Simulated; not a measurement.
# CH3F3SeSn: single points with varied inputs

How do the results and run time of CH3F3SeSn respond when the settings are drawn wide?

Method: the settings change from run to run; program: unnamed code, Gaussian basis.

### 1 The relaxed structure

An earlier PBE0-D4 in a triple-zeta def2 set relaxation fixed the geometry. Sn takes a core potential in def2 sets; no spin-orbit term is included.

SMILES `C[Se][Sn]([F])([F])[F]`, 9 atoms, charge 0, spin multiplicity 1.

Atoms are counted from 1 here; the program's logs count them from 0.

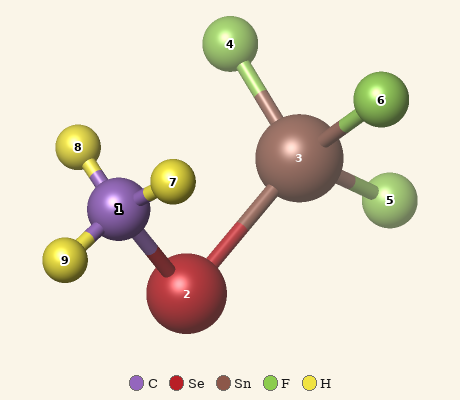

The structure; carbon purple, selenium red, tin brown, fluorine green, hydrogen yellow; atoms are numbered from 1 in the order of the file.

### 2 revPBE/def2-SVPD

Set apart from the defaults: charge +1, multiplicity 2, coordinates scaled by 1.12, D4 dispersion, the search for lower states set to off.

in.yaml reads:

```yaml
crystal:
  periodic: [false, false, false]
  atoms:
    - {symbol: C, position_ang: [-0.091366, -1.608143, 1.077797]}
    - {symbol: Se, position_ang: [1.598727, -0.821776, -0.093264]}
    - {symbol: Sn, position_ang: [0.257062, 1.410140, -1.019212]}
    - {symbol: F, position_ang: [-1.480821, 0.968471, -2.161159]}
    - {symbol: F, position_ang: [1.436440, 2.683195, -2.237282]}
    - {symbol: F, position_ang: [-0.520240, 2.640447, 0.530912]}
    - {symbol: H, position_ang: [-0.415152, -0.817151, 1.944470]}
    - {symbol: H, position_ang: [-1.026571, -1.880589, 0.347911]}
    - {symbol: H, position_ang: [0.341041, -2.626564, 1.590672]}
basis:
  gaussian: {orbitals: def2-SVPD}
total_charge: 1
magnetization: {spin_polarized: true, initial_magnetization: 1}
hamiltonian: {xc: {name: revPBE}, dispersion: d4}
scf: {lower_state_search: off}
output: {forces: true}
```

On the command line:

```
dft run in.yaml --threads 4 --pin off --events-out ev --progress --plain --max-ram 11315MiB
```

Log, shortened:

```text
Functional definition: revPBE
  name "revPBE"
  cite "Zhang & Yang, Phys. Rev. Lett. 80, 890 (1998) doi:10.1103/PhysRevLett.80.890"
  cite "Perdew, Burke & Ernzerhof, Phys. Rev. Lett. 77, 3865 (1996) doi:10.1103/PhysRevLett.77.3865"
[...]
1720 factors; their error is unknown
[...]
mean field -80387.81470175 eV, -2954.1977014714 hartree, gradient 3.4e-6 eV, S^2 0.757036; 0 other end points of the search recorded, 0 dependent functions left out
[...]
reference -80387.81480114 eV, -2954.1977051239 hartree; 46, 45 occupied and 140, 141 virtual orbitals, 1720 factors
Total energy: -80388.28484331 eV, -2954.2149788553 hartree
Atom 0 at    -0.091366    -1.608143     1.077797 Å, force    -0.531540    -0.882415     0.803299 eV/Å
Atom 1 at     1.598727    -0.821776    -0.093264 Å, force    -1.904413    -0.428991     1.018150 eV/Å
Atom 2 at     0.257062     1.410140    -1.019212 Å, force    -1.832961     2.983436    -1.210660 eV/Å
Atom 3 at    -1.480821     0.968471    -2.161159 Å, force     2.194293     0.187510     1.439089 eV/Å
Atom 4 at     1.436440     2.683195    -2.237282 Å, force    -1.237923    -1.773879     1.554868 eV/Å
Atom 5 at    -0.520240     2.640447     0.530912 Å, force     1.092913    -1.731155    -1.650250 eV/Å
Atom 6 at    -0.415152    -0.817151     1.944470 Å, force     0.846202    -1.378155    -1.979468 eV/Å
Atom 7 at    -1.026571    -1.880589     0.347911 Å, force     2.085437     0.774156     1.254380 eV/Å
Atom 8 at     0.341041    -2.626564     1.590672 Å, force    -0.712009     2.249493    -1.229408 eV/Å
Dipole moment:     0.516792    -1.892308     1.023755 e Å
Checks for a lower state left out: stability, starts, cluster_reference, orbital_swaps, neighbouring_geometries, increment
```

Run time: 4 s. Hardware: 4 threads of Arm Neoverse V2, shared host; peak memory 0.29 GiB.

Largest force 3.705 eV/Å, ⟨S²⟩ 0.757.

### 3 HF/def2-TZVPP

This run has unrestricted orbitals, atoms shaken by 0.08 Å.

in.yaml reads:

```yaml
crystal:
  periodic: [false, false, false]
  atoms:
    - {symbol: C, position_ang: [0.120233, -1.420865, 0.992225]}
    - {symbol: Se, position_ang: [1.507372, -0.710540, 0.116423]}
    - {symbol: Sn, position_ang: [0.184451, 1.240779, -0.891405]}
    - {symbol: F, position_ang: [-1.264003, 0.825336, -1.854312]}
    - {symbol: F, position_ang: [1.394866, 2.371288, -1.916777]}
    - {symbol: F, position_ang: [-0.450520, 2.316134, 0.653748]}
    - {symbol: H, position_ang: [-0.368670, -0.801724, 1.707699]}
    - {symbol: H, position_ang: [-0.953447, -1.716245, 0.301893]}
    - {symbol: H, position_ang: [0.202488, -2.417625, 1.343085]}
basis:
  gaussian: {orbitals: def2-TZVPP}
magnetization: {spin_polarized: true, initial_magnetization: 0}
hamiltonian: {xc: {name: HF}}
```

Launched as before.

Log:

```text
Functional definition: HF
  name "HF"
  cite "Fock, Z. Phys. 61, 126 (1930) doi:10.1007/BF01340294"
  parent pbe
  exchange = exact_x
  correlation = 0
2018 factors; their error is unknown
mean field evaluation 1: about -80302.8626 eV, gradient 3.8e1 eV
mean field evaluation 2: about -80305.7827 eV, gradient 2.9e1 eV
mean field evaluation 4: about -80307.9765 eV, gradient 7.9e-1 eV
mean field evaluation 8: about -80310.1308 eV, gradient 2.6e-1 eV
mean field evaluation 16: about -80310.1310 eV, gradient 9.2e-6 eV
mean field -80310.13100244 eV, -2951.3428781775 hartree, gradient 9.2e-6 eV, S^2 0.000000; 0 other end points of the search recorded, 0 dependent functions left out
reference -80310.13100244 eV, -2951.3428781775 hartree; 46, 46 occupied and 218, 218 virtual orbitals, 2018 factors
Total energy: -80310.13100244 eV, -2951.3428781775 hartree
```

Run time: 8.5 s. Hardware: 4 threads of Arm Neoverse V2, shared host; peak memory 1.3 GiB.

⟨S²⟩ 0.000.

### 4 CAM-B3LYP/def2-mTZVPP

Options: D3(BJ) with three-body dispersion, high accuracy.

in.yaml reads:

```yaml
crystal:
  periodic: [false, false, false]
  atoms:
    - {symbol: C, position_ang: [-0.081577, -1.435842, 0.962319]}
    - {symbol: Se, position_ang: [1.427435, -0.733728, -0.083271]}
    - {symbol: Sn, position_ang: [0.229519, 1.259054, -0.910010]}
    - {symbol: F, position_ang: [-1.322161, 0.864707, -1.929607]}
    - {symbol: F, position_ang: [1.282536, 2.395710, -1.997573]}
    - {symbol: F, position_ang: [-0.464500, 2.357542, 0.474029]}
    - {symbol: H, position_ang: [-0.370671, -0.729599, 1.736134]}
    - {symbol: H, position_ang: [-0.916582, -1.679098, 0.310635]}
    - {symbol: H, position_ang: [0.304501, -2.345147, 1.420243]}
basis:
  gaussian: {orbitals: def2-mTZVPP}
hamiltonian: {xc: {name: CAM-B3LYP}, dispersion: d3bjatm}
accuracy: high
output: {forces: true}
```

Same command.

Log, shortened:

```text
Functional definition: CAM-B3LYP
  name "CAM-B3LYP"
  cite "Yanai, Tew & Handy, Chem. Phys. Lett. 393, 51 (2004) doi:10.1016/j.cplett.2004.06.011"
  cite "Iikura, Tsuneda, Yanai & Hirao, J. Chem. Phys. 115, 3540 (2001) doi:10.1063/1.1383587"
  cite "Becke, Phys. Rev. A 38, 3098 (1988) doi:10.1103/PhysRevA.38.3098"
  cite "Lee, Yang & Parr, Phys. Rev. B 37, 785 (1988) doi:10.1103/PhysRevB.37.785"
  cite "Vosko, Wilk & Nusair, Can. J. Phys. 58, 1200 (1980) doi:10.1139/p80-159"
[...]
  # Exact exchange under (alpha + beta erf(omega r))/r, Becke's under what is left of 1/r.
[...]
3602 factors; integrals over basis functions are off by at most 2.1e-8 eV
614 factors; integrals over basis functions are off by at most 2.2e-9 eV
[...]
Total energy: -80425.51145153 eV, -2955.5830314742 hartree
Atom 0 at    -0.081577    -1.435842     0.962319 Å, force    -0.057360    -0.070864     0.069215 eV/Å
Atom 1 at     1.427435    -0.733728    -0.083271 Å, force     0.163755     0.003057    -0.067296 eV/Å
Atom 2 at     0.229519     1.259054    -0.910010 Å, force     0.220445    -0.332702     0.129050 eV/Å
Atom 3 at    -1.322161     0.864707    -1.929607 Å, force    -0.360272    -0.100940    -0.233804 eV/Å
Atom 4 at     1.282536     2.395710    -1.997573 Å, force     0.265589     0.271473    -0.265091 eV/Å
Atom 5 at    -0.464500     2.357542     0.474029 Å, force    -0.160779     0.247644     0.328311 eV/Å
Atom 6 at    -0.370671    -0.729599     1.736134 Å, force    -0.019112    -0.047022    -0.016829 eV/Å
Atom 7 at    -0.916582    -1.679098     0.310635 Å, force     0.007655    -0.000264     0.053137 eV/Å
Atom 8 at     0.304501    -2.345147     1.420243 Å, force    -0.059921     0.029618     0.003305 eV/Å
Dipole moment:     0.167848    -0.822507     0.467445 e Å
```

Wall time 15 s (4 threads of Arm Neoverse V2, shared host); peak memory 1.3 GiB.

Largest force 0.463 eV/Å, dipole 4.62 D.

### 5 wPBEh/ANO-RCC-VTZP

Options: coordinates scaled by 0.92.

in.yaml reads:

```yaml
crystal:
  periodic: [false, false, false]
  atoms:
    - {symbol: C, position_ang: [-0.075050, -1.320975, 0.885333]}
    - {symbol: Se, position_ang: [1.313240, -0.675030, -0.076609]}
    - {symbol: Sn, position_ang: [0.211158, 1.158330, -0.837209]}
    - {symbol: F, position_ang: [-1.216388, 0.795530, -1.775238]}
    - {symbol: F, position_ang: [1.179933, 2.204053, -1.837767]}
    - {symbol: F, position_ang: [-0.427340, 2.168939, 0.436107]}
    - {symbol: H, position_ang: [-0.341018, -0.671231, 1.597243]}
    - {symbol: H, position_ang: [-0.843255, -1.544770, 0.285784]}
    - {symbol: H, position_ang: [0.280141, -2.157535, 1.306623]}
basis:
  gaussian: {orbitals: ANO-RCC-VTZP}
hamiltonian: {xc: {name: wPBEh}}
```

The command is unchanged.

Log, shortened:

```text
Functional definition: wPBEh
  name "wPBEh"
  cite "Heyd, Scuseria & Ernzerhof, J. Chem. Phys. 118, 8207 (2003) doi:10.1063/1.1564060"
  cite "Krukau, Vydrov, Izmaylov & Scuseria, J. Chem. Phys. 125, 224106 (2006) doi:10.1063/1.2404663"
  cite "Heyd & Scuseria, J. Chem. Phys. 120, 7274 (2004) doi:10.1063/1.1668634"
  cite "Ernzerhof & Perdew, J. Chem. Phys. 109, 3313 (1998) doi:10.1063/1.476928"
  cite "Perdew, Burke & Ernzerhof, Phys. Rev. Lett. 77, 3865 (1996) doi:10.1103/PhysRevLett.77.3865"
  parent pbe
[...]
2299 factors; their error is unknown
117 factors; integrals over basis functions are off by at most 2.2e-6 eV
[...]
mean field -243415.06100418 eV, -8945.3384992494 hartree, gradient 3.3e-5 eV, S^2 0.000000; 0 other end points of the search recorded, 0 dependent functions left out
reference -243415.06110173 eV, -8945.3385028341 hartree; 60, 60 occupied and 213, 213 virtual orbitals, 2299 factors
Total energy: -243415.06110173 eV, -8945.3385028341 hartree
Relativity: scalar
```

Wall time 15 s (4 threads of Arm Neoverse V2, shared host); peak memory 1.4 GiB.

### 6 revPBE/def2-TZVP

Set apart from the defaults: atoms shaken by 0.03 Å, finite nuclei, D3(BJ) dispersion.

in.yaml reads:

```yaml
crystal:
  periodic: [false, false, false]
  atoms:
    - {symbol: C, position_ang: [-0.058154, -1.411017, 0.986510]}
    - {symbol: Se, position_ang: [1.415101, -0.709488, -0.062328]}
    - {symbol: Sn, position_ang: [0.208714, 1.212971, -0.899412]}
    - {symbol: F, position_ang: [-1.325960, 0.881598, -1.932283]}
    - {symbol: F, position_ang: [1.286510, 2.415155, -2.065727]}
    - {symbol: F, position_ang: [-0.490232, 2.351900, 0.419148]}
    - {symbol: H, position_ang: [-0.342078, -0.679837, 1.715724]}
    - {symbol: H, position_ang: [-0.893285, -1.715436, 0.264645]}
    - {symbol: H, position_ang: [0.389844, -2.346344, 1.486409]}
basis:
  gaussian: {orbitals: def2-TZVP, nuclear_model: gaussian}
hamiltonian: {xc: {name: revPBE}, dispersion: d3bj}
output: {forces: true}
```

Same command.

Log, shortened:

```text
Functional definition: revPBE
  name "revPBE"
  cite "Zhang & Yang, Phys. Rev. Lett. 80, 890 (1998) doi:10.1103/PhysRevLett.80.890"
  cite "Perdew, Burke & Ernzerhof, Phys. Rev. Lett. 77, 3865 (1996) doi:10.1103/PhysRevLett.77.3865"
[...]
1555 factors; their error is unknown
[...]
mean field -80417.47176945 eV, -2955.2875786071 hartree, gradient 4.2e-5 eV, S^2 0.000000; 0 other end points of the search recorded, 0 dependent functions left out
[...]
reference -80417.47183818 eV, -2955.2875811330 hartree; 46, 46 occupied and 194, 194 virtual orbitals, 1555 factors
Total energy: -80417.95908936 eV, -2955.3054872834 hartree
Atom 0 at    -0.058154    -1.411017     0.986510 Å, force    -0.531510    -2.262194    -0.624940 eV/Å
Atom 1 at     1.415101    -0.709488    -0.062328 Å, force     1.384324    -0.540468    -0.162023 eV/Å
Atom 2 at     0.208714     1.212971    -0.899412 Å, force     1.610375     1.158850    -1.418323 eV/Å
Atom 3 at    -1.325960     0.881598    -1.932283 Å, force    -1.133308    -0.362099    -0.740021 eV/Å
Atom 4 at     1.286510     2.415155    -2.065727 Å, force    -0.493545    -0.705564     0.649923 eV/Å
Atom 5 at    -0.490232     2.351900     0.419148 Å, force    -0.524090     0.833041     1.102343 eV/Å
Atom 6 at    -0.342078    -0.679837     1.715724 Å, force    -0.447016     0.336627     0.600347 eV/Å
Atom 7 at    -0.893285    -1.715436     0.264645 Å, force     0.864889     0.333380     1.173933 eV/Å
Atom 8 at     0.389844    -2.346344     1.486409 Å, force    -0.730120     1.208427    -0.581239 eV/Å
Dipole moment:     0.118316    -0.923672     0.568206 e Å
```

Run time: 3.2 s. Hardware: 4 threads of Arm Neoverse V2, shared host; peak memory 0.34 GiB.

Largest force 2.439 eV/Å, dipole 5.24 D.

(Part 1 of 2 ends here.)
